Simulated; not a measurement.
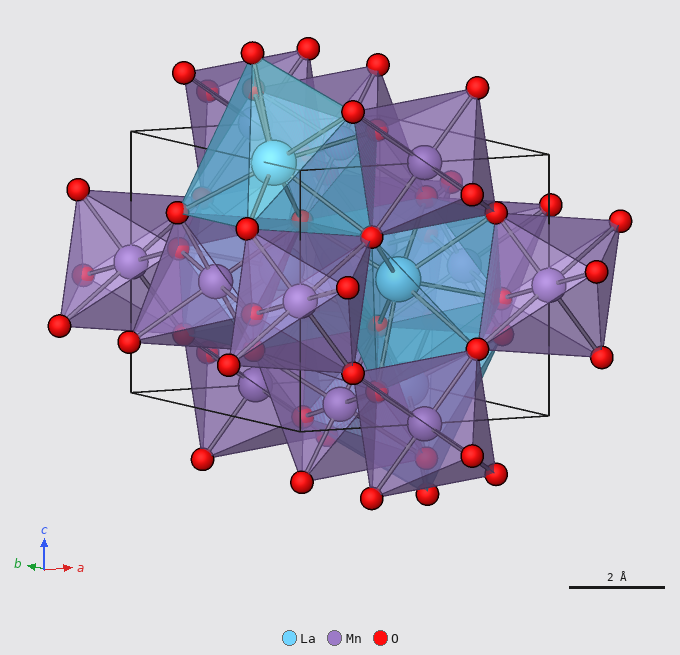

Fig. 1: The structure (polyhedral view of the cell of the calculation, seen at an oblique angle; polyhedra are completed across the faces of the cell).

**Run report: LaMnO₃, single-point calculation (part 1 of 2)**

LaMnO₃ (Pnma, 20 atoms in the cell), computed with DFT PBE+U, scalar-relativistic, plane waves, PAW, Ueff = 3.9 eV on Mn d, spin-polarised.

The structure derives from an entry of the Crystallography Open Database. Figures and captions count atoms from 1; the log counts them from 0 in places.

## Input
```yaml
crystal:
  lattice:
    - [5.9575774464, -1.1e-09, 0.0]
    - [-1.5e-09, 7.7070891391, 0.0]
    - [0.0, 0.0, 5.5808180419]
  atoms:
    - { symbol: La, position: [0.0641787138, 0.2500000011, 0.98817967] }
    - { symbol: La, position: [0.9358212862, 0.7499999989, 0.01182033] }
    - { symbol: La, position: [0.4358212862, 0.7499999989, 0.48817967] }
    - { symbol: La, position: [0.5641787138, 0.2500000011, 0.51182033] }
    - { symbol: Mn, position: [0.0, 0.0, 0.5], spin: 3.72 }
    - { symbol: Mn, position: [0.0, 0.5, 0.5], spin: -3.72 }
    - { symbol: Mn, position: [0.5, 0.0, 0.0], spin: 3.72 }
    - { symbol: Mn, position: [0.5, 0.5, 0.0], spin: -3.72 }
    - { symbol: O, position: [0.4785442414, 0.2500000006, 0.0871886899] }
    - { symbol: O, position: [0.5214557586, 0.7499999994, 0.9128113101] }
    - { symbol: O, position: [0.0214557586, 0.7499999994, 0.5871886899] }
    - { symbol: O, position: [0.9785442414, 0.2500000006, 0.4128113101] }
    - { symbol: O, position: [0.3173192413, 0.0438567175, 0.7191717141] }
    - { symbol: O, position: [0.6826807593, 0.5438567154, 0.2808282856] }
    - { symbol: O, position: [0.1826807587, 0.9561432825, 0.2191717141] }
    - { symbol: O, position: [0.8173192407, 0.4561432846, 0.7808282856] }
    - { symbol: O, position: [0.6826807587, 0.9561432825, 0.2808282859] }
    - { symbol: O, position: [0.3173192407, 0.4561432846, 0.7191717144] }
    - { symbol: O, position: [0.8173192413, 0.0438567175, 0.7808282859] }
    - { symbol: O, position: [0.1826807593, 0.5438567154, 0.2191717144] }
basis:
  ecutwfc: 420
  ecutrho_ratio: 4
kpoints:
  mp_grid: { grid: [4, 4, 4] }
  band_path: { path: [VBM, CBM], npoints: 2 }
hamiltonian:
  xc: pbe
  hubbard: { sites: [{ species: Mn, l: d, u_eff: 3.9 }] }
scf:
  occupations: { method: gaussian, width: 0.05 }
  lower_state_search: "off"
output:
  forces: true
  stress: true
  eigenvalues: true
  populations: true
  hubbard: { sites: [{ species: La, l: f }, { species: Mn, l: d }] }
magnetization:
  spin_polarized: true
checkpoint:
  read: start.run
  write: ck
  compress: false
  write_wavefunctions: false
  write_every: 100000
```

Run on 8 threads of Intel Xeon @ 2.50GHz (Skylake/Cascade Lake), 32 GiB of memory available, shared host.

Run as:
```bash
dft run input.yaml --threads 8 --pin off --max-ram 22528MiB --backend cpu --events-out ev --progress --plain --runs-dir out
```

## The program's output
```
La: projections on atomic orbitals take those of the free atom [Kr 4d10] 4f0 5s2 5p6 5d1 6s2, of charge +0.00 (hamiltonian.pseudopotentials.projection_atoms); the dataset's partial waves leave at most 1.9e-5 of an orbital's norm unspanned inside its sphere
Mn: projections on atomic orbitals take those of the free atom [Ne] 3s2 3p6 3d5 4s2, of charge +0.00 (hamiltonian.pseudopotentials.projection_atoms); the dataset's partial waves leave at most 9.0e-7 of an orbital's norm unspanned inside its sphere
O: projections on atomic orbitals take those of the free atom [He] 2s2 2p4, of charge +0.00 (hamiltonian.pseudopotentials.projection_atoms); the dataset's partial waves leave at most 1.9e-8 of an orbital's norm unspanned inside its sphere
Engine: dft, x86_64-unknown-linux-gnu
Pseudopotentials: kind: paw
Pseudopotential: La, paw, valence charge 11, recommended cutoff 420 eV (normal), La.paw
Pseudopotential: Mn, paw, valence charge 15, recommended cutoff 420 eV (normal), Mn.paw
Pseudopotential: O, paw, valence charge 6, recommended cutoff 420 eV (normal), O.paw
Functional definition: PBE
  parameter kappa = 0.804
  parameter beta = 0.06672455060314922
  exchange = pbe_x(kappa = kappa, mu = beta*pi^2/3)
  correlation = pbe_c(beta = beta)
Crystal: 20 atoms, lattice volume = 256.246 Å³
Basis set: ecut = 420 eV, 5025 PW (Γ), exchange–correlation on 80×108×80 points (8 copies of the dense FFT grid, shifted against one another)
Bands: 116, of which v1, the nominal top of the filled ones, is band 88 counted from 1 (87 counted from 0)
Symmetry: 4 space group operations
Space group: P21/c (ITA 14), of the structure as read, at distance tolerance 6.4e-5 Å
Magnetic group: BNS 62.446 (UNI 544), of the structure as read, at distance tolerance 6.4e-5 Å
k-points: 30 of 64
Non-local potential: La, projectors of the file, l = 0: 3, l = 1: 2, l = 2: 2, l = 3: 3
Non-local potential: Mn, projectors of the file, l = 0: 3, l = 1: 2, l = 2: 3, l = 3: 1
Non-local potential: O, projectors of the file, l = 0: 2, l = 1: 2, l = 2: 1
PAW form: soft (Blöchl's): semilocal exchange-correlation on the pseudo side does not see the compensation charge
PAW one-centre angular grid: La, 590 points (default); XC on 64 Gauss nodes
PAW one-centre angular grid: Mn, 590 points (default); XC on 64 Gauss nodes
PAW one-centre angular grid: O, 110 points (default); XC on 64 Gauss nodes
Initial density: read from a saved state, or passed on in memory by an earlier SCF of this step, an earlier step, the calling program or the single point that the run made first
Starting moments: Σ|m| = 14.88 μB on 4 of 20 sites; this step starts from the density that it was given
Initial wavefunctions: pseudopotential atomic-orbital guess
Functional: x = pbe(κ = 0.804, μ = 0.2195149727645171), c = pbe(β = 0.06672455060314922)
iter 1 solved again at ethr=4.88e-8 eV; its pass at ethr=3.10e-3 eV (dr2=8.59e-5 eV) is discarded
SCF iter   1: F=—  HF=-47420.636051 eV  |F-HF|=—  |Δ(HF+E_count)|=         —  Δρ=2.19e-7 (↑2.19e-7 ↓2.19e-7)  dr2=4.51e-10  dr2_m=6.35e-12  M=0.000 μB ∫|m|=16.850 μB  β_m=0.30  ethr=4.88e-8  ⟨swp⟩=4.1  Hψ=47941  notcnv=0
eigensolver tolerance schedule: the retry pair's looser diagonalisation over-reported the residual by 190445.75 of it (diagonalisation noise at an unbounded share of the residual, at the tolerance the schedule requests for it); recorded, not acted on — ethr = c·dr2/N_el stays at c = 1.0e-1
preconditioner: auto → Resta (q_TF=auto, 2.563 Å⁻¹)  ε∞=6.7  [insulator: Δε(μ)=1.194 eV  Ē_g=11.369 eV  σ=0.050 eV  W_gap=1.00  n_scr=74 (ndim 8)  ℏωp=27.1 eV  f_vac=0.001  D(μ)=0.00/eV (n_scr^D=0)  ε∞_Penn≈6.7]
spin=Collinear: Resta preconditioning applied to the charge; magnetization (m = ρ↑ − ρ↓) channel mixes plain (no charge-response kernel on spin).
SCF iter   2: F=-47420.636051 eV  HF=-47420.636051 eV  |F-HF|=1.82e-10  |Δ(HF+E_count)|=   3.23e-7  Δρ=1.74e-7 (↑1.74e-7 ↓1.73e-7)  dr2=2.47e-10  dr2_m=3.49e-12  M=0.000 μB ∫|m|=16.850 μB  ethr=1.00e-12  ⟨swp⟩=10.7  Hψ=29781  notcnv=0
SCF 1 converged in 2 iterations: F = -47420.636051 eV  dr2 = 2.47e-10
  greatest PAW one-centre occupation: 1.002 electrons in one spin orbital (limit 2), on the Mn atom at site 4 (counted from 0), in its partial waves of l = 1
NSCF: frozen V_eff on 80 k-points
NSCF: frozen V_eff on 80 k-points
NSCF: frozen V_eff on 80 k-points
NSCF: frozen V_eff on 80 k-points
NSCF: frozen V_eff on 73 k-points
NSCF: frozen V_eff on 25 k-points
NSCF: frozen V_eff on 23 k-points
NSCF: frozen V_eff on 23 k-points
NSCF: frozen V_eff on 4 k-points
NSCF: frozen V_eff on 14 k-points
NSCF: frozen V_eff on 4 k-points
NSCF: frozen V_eff on 3 k-points
WARN: this result may not be the lowest state: it starts from a saved state, and a run that led to that state saw a lower one. See that run's warnings
SCF converged after 2 iterations
Magnetization: 0.0000 μB (88.0000 up, 88.0000 down)
Absolute magnetization: 16.8973 μB (∫|ρ↑−ρ↓|, with the PAW one-centre terms)
Spin contamination: 8.3083 ħ² per cell (⟨S²⟩ above its minimum at these occupations)
Per-site moments (μB) at R_I (Å): [(-1.2122776818240589e-9, 0.9999353313813414), (-1.212277719041703e-9, 0.9999353313813414), (-1.2122775153831634e-9, 0.9999353313813413), (-1.212277718963333e-9, 0.9999353313813414), (3.379324829221088, 0.799335087063896), (-3.3793248135258978, 0.7993350861095234), (3.379324829221089, 0.799335087063896), (-3.379324813525895, 0.7993350861095232), (-2.9851030410988737e-9, 0.8214401459460382), (-2.9851017500050562e-9, 0.821440145946038), (-2.985101463257676e-9, 0.8214401459460379), (-2.9851027807295534e-9, 0.8214401459460382), (0.007175626904180303, 0.799335087063896), (-0.007175629667722383, 0.7993350861095236), (0.007175626904179984, 0.799335087063896), (-0.007175629667721886, 0.7993350861095235), (0.007175626904180266, 0.7993350870638962), (-0.007175629667722311, 0.7993350861095232), (0.0071756269041800885, 0.7993350870638961), (-0.0071756296677219986, 0.7993350861095234)]
Free energy (F): -47420.636051 eV
Harris-Foulkes:  -47420.636051 eV  (|F-HF|=1.82e-10)
Internal energy: -47420.636051 eV  (E = F + TS)
E sigma→0 (E₀):  -47420.636051 eV
Fermi energy:    11.761951 eV
--- Per-component energies (eV) ---
  E_band       = -1076.519018
  E_kinetic    = 4060.082618
  E_local      = -14313.572919  (includes V_loc(G=0)·N_el)
  E_nonlocal   = 1941.870562
  E_hartree    = 5719.362911
  E_xc         = -1896.567143
  E_vxc        = -2300.584136  (∫ρ·V_xc dr)
  E_hubbard    = 6.181473  (on-site DFT+U / exact-exchange correction)
  E_vhub       = -27.203218  (the Hubbard potential's part of the band-sum identity)
  E_paw        = -28765.718712  (= ΣΔE_a)
  E_vpaw       = -1875.866630  (= ΣTr[D̂ρ^β])
  E_aug_tail   = 0.029089  (compensation charges beyond the density's cutoff)
  E_ewald      = -14172.303931
  E_smearing   = -0.000000  (= −TS)
  E_closure    = 0.000000  (closes the sum)
  Σ components = -47420.636051   (vs F -47420.636051, Δ=0.00e0)
--- Forces (eV/Å), atoms counted from 1 ---
  atom   1  La     0.00041026    -0.00000017    -0.00042516
  atom   2  La    -0.00041026     0.00000017     0.00042516
  atom   3  La    -0.00041026     0.00000017    -0.00042516
  atom   4  La     0.00041026    -0.00000017     0.00042516
  atom   5  Mn    -0.00000000    -0.00000000     0.00000000
  atom   6  Mn     0.00000000     0.00000000     0.00000000
  atom   7  Mn     0.00000000     0.00000000    -0.00000000
  atom   8  Mn     0.00000000     0.00000000     0.00000000
  atom   9  O      0.00002067    -0.00000007     0.00002425
  atom  10  O     -0.00002067     0.00000007    -0.00002425
  atom  11  O     -0.00002067     0.00000007     0.00002425
  atom  12  O      0.00002067    -0.00000007    -0.00002425
  atom  13  O     -0.00007351     0.00034176    -0.00016122
  atom  14  O      0.00007351     0.00034185     0.00016130
  atom  15  O      0.00007351    -0.00034176    -0.00016122
  atom  16  O     -0.00007351    -0.00034185     0.00016130
  atom  17  O      0.00007351    -0.00034176     0.00016122
  atom  18  O     -0.00007351    -0.00034185    -0.00016130
  atom  19  O     -0.00007351     0.00034176     0.00016122
  atom  20  O      0.00007351     0.00034185    -0.00016130
  max |Σ_I F_I| component: 1.63e-18 eV/Å
--- Stress (GPa, compression-positive) ---
        0.023998       0.000000      -0.000000
        0.000000      -0.019331       0.000000
       -0.000000       0.000000       0.000070
  P = ⅓ Tr σ = 0.0016 GPa (0.016 kbar)
--- Band table (eV; the first three rows and the last of 60) ---
  k-point 0 ↑: bands = ["-70.2243", "-70.2243", "-65.9098", "-65.9097", "-39.0047", "-39.0043", "-38.9643", "-38.9639", "-38.8237", "-38.8228", "-35.0875", "-35.0869", "-34.8307", "-34.8303", "-34.2100", "-34.2090", "-19.4957", "-19.4308", "-19.4032", "-19.3546", "-6.9673", "-6.7220", "-6.6168", "-6.5977", "-6.5650", "-6.1006", "-5.9849", "-5.8644", "-5.7392", "-5.7139", "-5.6866", "-5.6028", "-3.2492", "-3.2466", "-3.2303", "-3.1904", "-2.9778", "-2.9674", "-2.9031", "-2.7077", "-2.6220", "-2.2393", "-2.0566", "-2.0240", "5.4258", "5.4558", "5.6081", "5.6490", "5.7548", "5.9926", "6.1349", "6.4852", "6.5456", "6.7908", "6.8156", "7.0273", "7.2450", "7.5423", "7.5823", "7.7515", "7.8254", "7.8506", "8.0836", "8.1461", "8.2815", "8.3632", "8.4558", "8.5698", "8.7418", "8.9084", "9.0057", "9.0348", "9.1580", "9.2634", "9.4432", "9.4566", "9.5691", "9.6076", "9.6783", "9.6979", "9.7463", "9.9561", "10.0660", "10.0889", "10.1663", "10.2150", "10.3489", "10.8672", "12.3584", "13.3544", "14.2709", "14.5362", "14.6448", "14.6492", "14.9792", "15.1132", "15.2010", "15.2317", "15.2733", "15.2850", "15.3076", "15.3098", "15.3236", "15.3798", "15.3928", "15.4054", "15.4463", "15.4506", "15.4555", "15.4681", "15.5030", "15.5088", "15.5579", "15.5681", "15.5853", "15.6199"]
  k-point 1 ↑: bands = ["-70.2243", "-70.2243", "-65.9098", "-65.9097", "-39.0046", "-39.0043", "-38.9642", "-38.9639", "-38.8235", "-38.8230", "-35.0874", "-35.0870", "-34.8307", "-34.8304", "-34.2098", "-34.2091", "-19.4815", "-19.4242", "-19.4108", "-19.3651", "-6.9716", "-6.8355", "-6.8008", "-6.5333", "-6.3646", "-6.1379", "-6.0636", "-5.9079", "-5.7999", "-5.7401", "-5.6645", "-5.6139", "-3.2197", "-3.2185", "-3.1885", "-3.0369", "-3.0027", "-2.7628", "-2.7058", "-2.6859", "-2.6324", "-2.2480", "-2.1292", "-2.0551", "5.4599", "5.4668", "5.6535", "5.7218", "5.8246", "6.0814", "6.1442", "6.3593", "6.4587", "6.5310", "6.8400", "7.0306", "7.1637", "7.2455", "7.4893", "7.6466", "7.7409", "7.8926", "7.8967", "8.1675", "8.1783", "8.3067", "8.3758", "8.5619", "8.7366", "9.0193", "9.0656", "9.0764", "9.1718", "9.2871", "9.3258", "9.5753", "9.5886", "9.6145", "9.6215", "9.6716", "9.7855", "9.8440", "9.9247", "10.1185", "10.1586", "10.3170", "10.4209", "10.9588", "12.4063", "13.1035", "14.3680", "14.6550", "14.7351", "14.8721", "14.8804", "15.0235", "15.1643", "15.2208", "15.2605", "15.2675", "15.3219", "15.3454", "15.3574", "15.4062", "15.4068", "15.4261", "15.4429", "15.4474", "15.4911", "15.5005", "15.5098", "15.5217", "15.5545", "15.5569", "15.5762", "15.5887"]
```

Cost: the run behind this (20 atoms in its input, 2 SCF iterations) took 1.9 min of wall time on 8 threads of Intel Xeon Platinum 8259CL (Skylake/Cascade Lake). The machine was shared, so the time is rough. The program was a development build.
